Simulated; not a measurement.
Single-point calculation of MgO

The run: single-point calculation of MgO (P1, 12 atoms in the cell). Method and program: DFT PBEsol, scalar-relativistic, plane waves, PAW, PAW set soft_1, no spin polarisation.

The structure derives from an entry of the Crystallography Open Database. Figures and captions count atoms from 1; the log counts them from 0 in places.

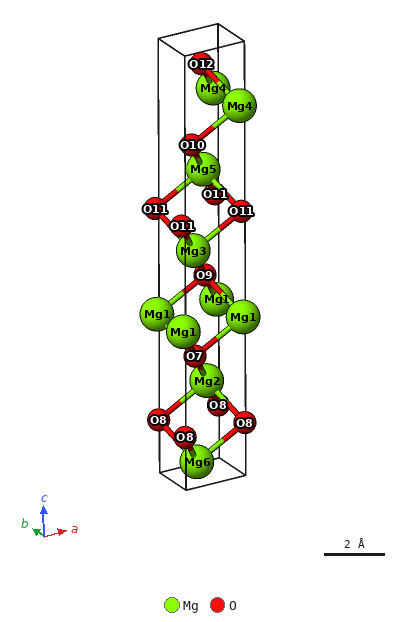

Fig. 1: The input geometry (ball-and-stick view of the cell of the calculation, set on other vectors, seen slightly off an axis; atoms are numbered from 1 in the order of the input). An atom can appear more than once, as a periodic image. Near neighbours in the periodic cell (some may lie outside the picture): Mg has 6 O at 2.11 to 2.53 Å; O has 6 Mg at 2.11 to 2.53 Å.

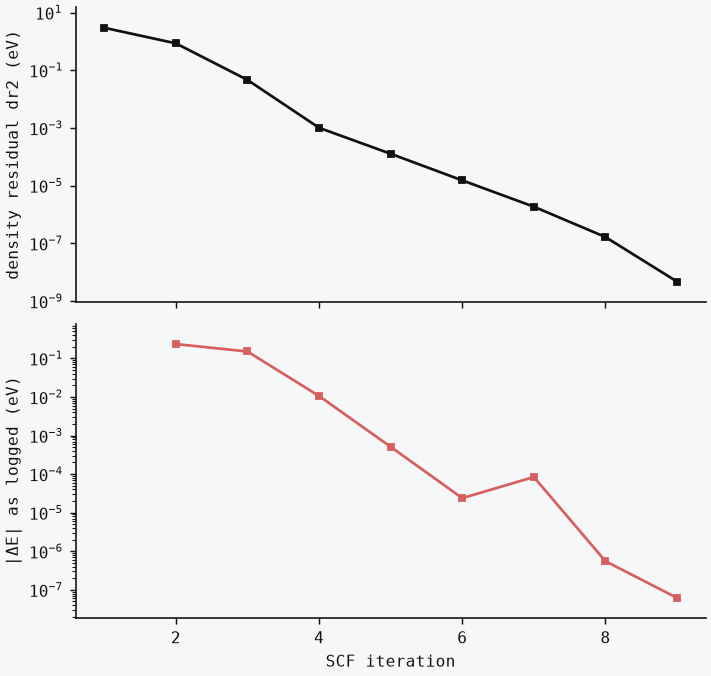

Fig. 2: Convergence of the self-consistent field: density residual dr2 and size of the energy change against the SCF iteration. The residual falls at every step.

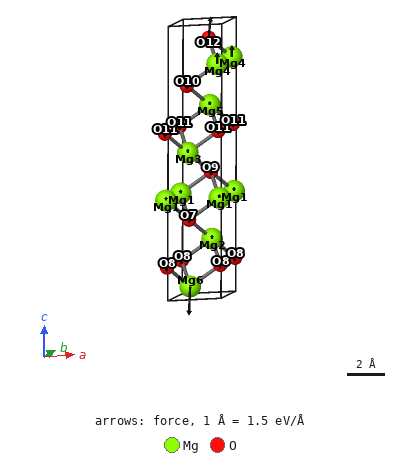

Fig. 3: Forces on the atoms as black arrows (ball-and-stick view of the cell of the calculation, set on other vectors, seen slightly off an axis; atoms are numbered from 1 in the order of the input). The largest act on Mg6 (2.37 eV/Å); O12 (1.75 eV/Å); Mg4 (0.99 eV/Å). The geometry is not a stationary point of this energy.

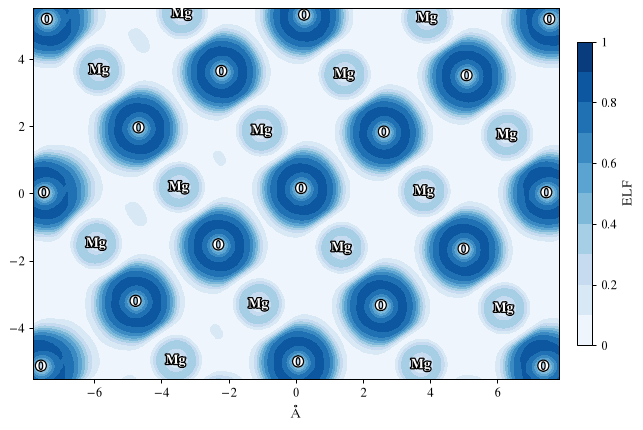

Fig. 4: ELF on the (11̄0) plane of the conventional cell. Atoms in the plane: Mg and O. Mg–O (2.11 Å): the ELF is about 0.35 at the midpoint. Mg–O (2.15 Å): the ELF is about 0.40 at the midpoint. In a PAW calculation such maps are meaningful between the atoms, not at the nuclei.

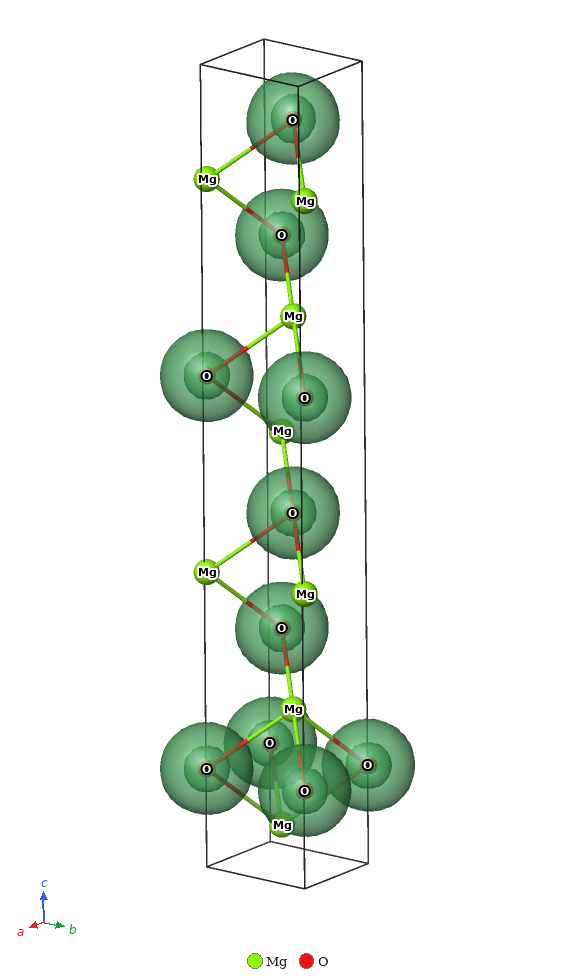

Fig. 5: Isosurface of the electron localisation function at 0.75 (green), seen slightly off an axis. Core shells and regions of very low density are left out. Sticks mark near contacts. The outline is the cell set on symmetry axes. Profiles from the grid: Mg–O (2.11 Å): the ELF is about 0.35 at the midpoint. Mg–O (2.15 Å): the ELF is about 0.40 at the midpoint.

The input and output of the run follow.

### The input
```yaml
crystal:
  lattice:
    - [2.1075959645, -2.1075959645, 0.0]
    - [2.1075959645, 0.0, -2.1075959645]
    - [8.8432160487, 8.6324564522, 8.4216968558]
  atoms:
    - { symbol: Mg, position: [1.0, -0.0366221824, 0.3662218239] }
    - { symbol: Mg, position: [0.3333333333, 0.3129876764, 0.2034565688] }
    - { symbol: Mg, position: [0.6666666667, 0.6137679588, 0.528987079] }
    - { symbol: Mg, position: [1.0, 0.9145482411, 0.8545175891] }
    - { symbol: Mg, position: [0.3333333333, 0.2641580999, 0.6917523341] }
    - { symbol: Mg, position: [0.6666666667, 0.6625975353, 0.0406913138] }
    - { symbol: O, position: [0.6666666667, 0.638182747, 0.2848391964] }
    - { symbol: O, position: [0.0, -0.0122073941, 0.1220739413] }
    - { symbol: O, position: [0.3333333333, 0.2885728882, 0.4476044514] }
    - { symbol: O, position: [0.6666666667, 0.5893531705, 0.7731349616] }
    - { symbol: O, position: [1.0, 0.9389630293, 0.6103697065] }
    - { symbol: O, position: [0.3333333333, 0.2397433117, 0.9359002167] }
basis:
  ecutwfc: 520.0
kpoints:
  mp_grid: { grid: [9, 9, 2] }
hamiltonian:
  xc: pbesol
  pseudopotentials: { kind: paw, paw: { folder: soft_1 } }
scf:
  occupations: { method: gaussian, width: 0.05 }
output:
  forces: true
  stress: true
  eigenvalues: true
  write_density: true
  write_potential: true
  elf: true
  volumetric_format: npy
```

Launch command:
```bash
dft run input.yaml --threads 2 --pin off --max-ram 4096MiB --backend cpu --events-out ev --progress --plain --runs-dir out
```

### Output
```
Warning: [file] the record states the generating functional pbe (its physics header spells it `PBE`), which answers neither for hamiltonian.xc's functional nor for the pbesol family's — results may be inconsistent (PPs are generated against a specific XC)
Warning: [file] the record states the generating functional pbe (its physics header spells it `PBE`), which answers neither for hamiltonian.xc's functional nor for the pbesol family's — results may be inconsistent (PPs are generated against a specific XC)
Engine: dft, aarch64-unknown-linux-gnu
Pseudopotentials: kind: paw
Pseudopotential: Mg, paw, valence charge 10, recommended cutoff 420 eV (normal), [file]
Pseudopotential: O, paw, valence charge 6, recommended cutoff 420 eV (normal), [file]
Functional definition: PBEsol
  exchange = pbesol_x
  correlation = pbesol_c
Crystal: 12 atoms, lattice volume = 115.035 Å³
Basis set: ecut = 520 eV, 3151 PW (Γ), exchange–correlation on 48×48×240 points (8 copies of the dense FFT grid, shifted against one another)
Bands: 60, of which v1, the nominal top of the filled ones, is band 48 counted from 1 (47 counted from 0)
Symmetry: 1 space group operations
Space group: P1 (ITA 1), of the structure as read, at distance tolerance 4.9e-5 Å
k-points: 82 of 162 (time reversal used)
Non-local potential: Mg, projectors of the file, l = 0: 3, l = 1: 2, l = 2: 1
Non-local potential: O, projectors of the file, l = 0: 2, l = 1: 2, l = 2: 1
PAW form: soft (Blöchl's): semilocal exchange-correlation on the pseudo side does not see the compensation charge
PAW frozen core: Mg, regenerated for the run's functional, and the local potential with it (the file was generated under x = pbe(κ = 0.804, μ = 0.2195149727645171), c = pbe(β = 0.06672455060314922))
PAW frozen core: O, regenerated for the run's functional, and the local potential with it (the file was generated under x = pbe(κ = 0.804, μ = 0.2195149727645171), c = pbe(β = 0.06672455060314922))
PAW one-centre angular grid: Mg, 110 points (default); XC on 64 Gauss nodes
PAW one-centre angular grid: O, 110 points (default); XC on 64 Gauss nodes
Initial density: superposition of atomic densities (chi_scale 0.1, normalization cell, long waves kept (reshape's long-wave potential 0.38 eV rms))
Initial wavefunctions: pseudopotential atomic-orbital guess
Functional: x = pbesol(κ = 0.804, μ = 0.12345679012345678), c = pbesol(β = 0.046)
SCF iter   1: F=—  HF=-14854.768790 eV  |F-HF|=—  |Δ(HF+E_count)|=         —  Δρ=7.15e-2  dr2=2.96e0  ethr=3.10e-3  ⟨swp⟩=6.1  Hψ=20893  notcnv=0  defer=61
preconditioner: auto → Resta (q_TF=auto, 2.647 Å⁻¹)  ε∞=3.5  [insulator: Δε(μ)=2.542 eV  Ē_g=15.277 eV  σ=0.050 eV  W_gap=1.00  n_scr=42 (ndim 8)  ℏωp=24.0 eV  f_vac=0.000  D(μ)=0.00/eV (n_scr^D=0)  ε∞_Penn≈3.5]
SCF iter   2: F=—  HF=-14854.534058 eV  |F-HF|=—  |Δ(HF+E_count)|=   2.35e-1  Δρ=3.48e-2  dr2=8.54e-1  ethr=3.09e-3  ⟨swp⟩=2.9  Hψ=9478  notcnv=0  defer=456
SCF iter   3: F=—  HF=-14854.685283 eV  |F-HF|=—  |Δ(HF+E_count)|=   1.51e-1  Δρ=7.02e-3  dr2=4.61e-2  ethr=8.90e-4  ⟨swp⟩=2.6  Hψ=8112  notcnv=0  defer=456
SCF iter   4: F=—  HF=-14854.695910 eV  |F-HF|=—  |Δ(HF+E_count)|=   1.06e-2  Δρ=1.12e-3  dr2=1.01e-3  ethr=4.80e-5  ⟨swp⟩=2.9  Hψ=8818  notcnv=0  defer=456
SCF iter   5: F=—  HF=-14854.696418 eV  |F-HF|=—  |Δ(HF+E_count)|=   5.09e-4  Δρ=3.72e-4  dr2=1.27e-4  ethr=1.05e-6  ⟨swp⟩=2.0  Hψ=6513  notcnv=0  defer=453
SCF iter   6: F=—  HF=-14854.696394 eV  |F-HF|=—  |Δ(HF+E_count)|=   2.38e-5  Δρ=7.16e-5  dr2=1.52e-5  ethr=1.32e-7  ⟨swp⟩=2.0  Hψ=7410  notcnv=0  defer=453
SCF iter   7: F=—  HF=-14854.696310 eV  |F-HF|=—  |Δ(HF+E_count)|=   8.39e-5  Δρ=2.47e-5  dr2=1.86e-6  ethr=1.58e-8  ⟨swp⟩=2.1  Hψ=6843  notcnv=0  defer=453
SCF iter   8: F=—  HF=-14854.696310 eV  |F-HF|=—  |Δ(HF+E_count)|=   5.51e-7  Δρ=1.04e-5  dr2=1.65e-7  ethr=1.93e-9  ⟨swp⟩=2.0  Hψ=8339  notcnv=0  defer=453
SCF iter   9: F=-14854.696310 eV  HF=-14854.696310 eV  |F-HF|=3.22e-10  |Δ(HF+E_count)|=   6.16e-8  Δρ=1.84e-6  dr2=4.71e-9  ethr=1.04e-10  ⟨swp⟩=15.2  Hψ=36926  notcnv=0
SCF 1 converged in 9 iterations: F = -14854.696310 eV  dr2 = 4.71e-9
  greatest PAW one-centre occupation: 1.000 electrons in one spin orbital (limit 2), on the Mg atom at site 0 (counted from 0), in its partial waves of l = 0
SCF converged after 9 iterations
Free energy (F): -14854.696310 eV
Harris-Foulkes:  -14854.696310 eV  (|F-HF|=3.22e-10)
Internal energy: -14854.696310 eV  (E = F + TS)
E sigma→0 (E₀):  -14854.696310 eV
Fermi energy:    10.263948 eV
--- Per-component energies (eV) ---
  E_band       = -1793.062444
  E_kinetic    = 1451.992644
  E_local      = -10376.425774  (includes V_loc(G=0)·N_el)
  E_nonlocal   = 1486.434686
  E_hartree    = 3459.351805
  E_xc         = -594.750832
  E_vxc        = -766.030770  (∫ρ·V_xc dr)
  E_paw        = -2678.055752  (= ΣΔE_a)
  E_vpaw       = -507.737527  (= ΣTr[D̂ρ^β])
  E_aug_tail   = 0.001003  (compensation charges beyond the density's cutoff)
  E_ewald      = -7603.808990
  E_core_change = 0.564901  (= ΣΔE_core)
  E_smearing   = -0.000000  (= −TS)
  E_closure    = 0.000000  (closes the sum)
  Σ components = -14854.696310   (vs F -14854.696310, Δ=0.00e0)
--- Forces (eV/Å), atoms counted from 1 ---
  atom   1  Mg     0.19088889     0.19095142     0.19097696
  atom   2  Mg     0.18590669     0.18765484     0.18952265
  atom   3  Mg     0.19130478     0.19129975     0.19129596
  atom   4  Mg     0.59631187     0.56213364     0.55438450
  atom   5  Mg     0.19016259     0.19003044     0.18994169
  atom   6  Mg    -1.45601091    -1.41546254    -1.22917435
  atom   7  O     -0.19216641    -0.18969411    -0.18812491
  atom   8  O     -0.26576359    -0.19196418    -0.15749474
  atom   9  O     -0.19103779    -0.19095108    -0.19090050
  atom  10  O     -0.18275258    -0.18812389    -0.19237970
  atom  11  O     -0.19131995    -0.19150087    -0.19166132
  atom  12  O      1.12447218     1.04562628     0.83361498
  max |Σ_I F_I| component: 4.24e-6 eV/Å
--- Stress (GPa, compression-positive) ---
       -2.367035      -3.140576      -2.455224
       -3.140576      -2.324909      -1.662255
       -2.455224      -1.662255      -1.984732
  P = ⅓ Tr σ = -2.2256 GPa (-22.256 kbar)
--- Band table (eV; the first three rows and the last of 82) ---
  k-point 0: bands = ["-65.0363", "-65.0276", "-64.6296", "-64.2231", "-63.8157", "-63.2993", "-32.0090", "-31.9885", "-31.9604", "-31.9602", "-31.9548", "-31.9282", "-31.5939", "-31.5538", "-31.5538", "-31.1874", "-31.1473", "-31.1473", "-30.7798", "-30.7399", "-30.7398", "-30.2506", "-30.2295", "-30.2265", "-10.1405", "-9.5716", "-9.1248", "-8.6825", "-8.1879", "-7.4320", "2.6451", "3.6941", "4.1659", "5.8427", "6.1749", "6.2196", "6.2308", "6.6758", "6.6768", "7.0861", "7.0862", "7.4950", "7.4954", "7.6740", "7.9330", "7.9388", "8.7005", "8.8659", "11.6613", "13.1628", "13.6334", "14.7345", "15.1316", "15.6965", "18.4567", "19.4581", "20.0705", "20.6792", "21.0250", "22.6883"]
  k-point 1: bands = ["-65.0363", "-65.0276", "-64.6296", "-64.2231", "-63.8157", "-63.2993", "-32.0090", "-31.9885", "-31.9604", "-31.9602", "-31.9548", "-31.9282", "-31.5939", "-31.5538", "-31.5538", "-31.1874", "-31.1473", "-31.1473", "-30.7798", "-30.7399", "-30.7398", "-30.2506", "-30.2295", "-30.2265", "-10.1402", "-9.5743", "-9.1164", "-8.6931", "-8.1821", "-7.4332", "2.6849", "3.4509", "4.7405", "5.0729", "6.2177", "6.2238", "6.6754", "6.6764", "6.8030", "7.0862", "7.0863", "7.4310", "7.4949", "7.4952", "7.9331", "7.9389", "8.7005", "8.8659", "11.8422", "12.7066", "14.1748", "14.4906", "15.1097", "15.7146", "18.4805", "19.4877", "19.9528", "20.4426", "21.7442", "22.3422"]
  k-point 2: bands = ["-65.0355", "-65.0270", "-64.6289", "-64.2224", "-63.8150", "-63.2986", "-32.0072", "-31.9907", "-31.9689", "-31.9621", "-31.9589", "-31.9286", "-31.5924", "-31.5615", "-31.5556", "-31.1858", "-31.1550", "-31.1490", "-30.7783", "-30.7475", "-30.7416", "-30.2492", "-30.2345", "-30.2309", "-10.0333", "-9.4772", "-9.0365", "-8.6018", "-8.1138", "-7.3652", "2.8020", "3.7747", "4.2308", "5.5524", "5.7794", "5.9865", "6.1360", "6.4071", "6.5901", "6.6979", "7.0000", "7.0741", "7.4090", "7.4961", "7.6115", "7.8531", "8.2492", "8.7706", "12.2911", "13.6294", "14.1546", "15.2806", "15.6213", "16.1893", "18.4472", "19.2366", "19.8349", "20.2907", "20.4454", "21.7201"]
  k-point 81: bands = ["-65.0296", "-65.0224", "-64.6236", "-64.2170", "-63.8096", "-63.2932", "-32.0365", "-32.0226", "-31.9920", "-31.9816", "-31.9752", "-31.9260", "-31.6166", "-31.5803", "-31.5735", "-31.2101", "-31.1738", "-31.1669", "-30.8026", "-30.7664", "-30.7594", "-30.2903", "-30.2477", "-30.2375", "-9.0844", "-8.6901", "-8.2839", "-7.8769", "-7.4612", "-6.7712", "2.5847", "3.0260", "3.3822", "3.8181", "4.2603", "4.6554", "5.1053", "5.3022", "5.4777", "5.7258", "5.9608", "6.1142", "6.4142", "6.5244", "6.7878", "6.9796", "7.3097", "7.8407", "14.9833", "15.9803", "16.3631", "16.9904", "17.2241", "17.5190", "17.7803", "18.0462", "18.6479", "18.9675", "19.4843", "19.6588"]
```

### Key numbers

- outcome: converged
- space group (tolerance 0.01 Å): P1 (1)
- electrons treated: 96
- free energy: −14854.6963 eV
- Fermi energy: 10.264 eV
- gap on the k-point mesh: 2.80 eV
- pressure: −2.23 GPa
- largest force (length of the vector): 2.374 eV/Å
- hardware: 2 threads of Arm Neoverse N1, 98 GiB of memory available, shared host
- wall time: 81 s (CPU time 2.6 min)
- peak memory: 0.73 GiB

The program warns: the PAW datasets were made with another functional.
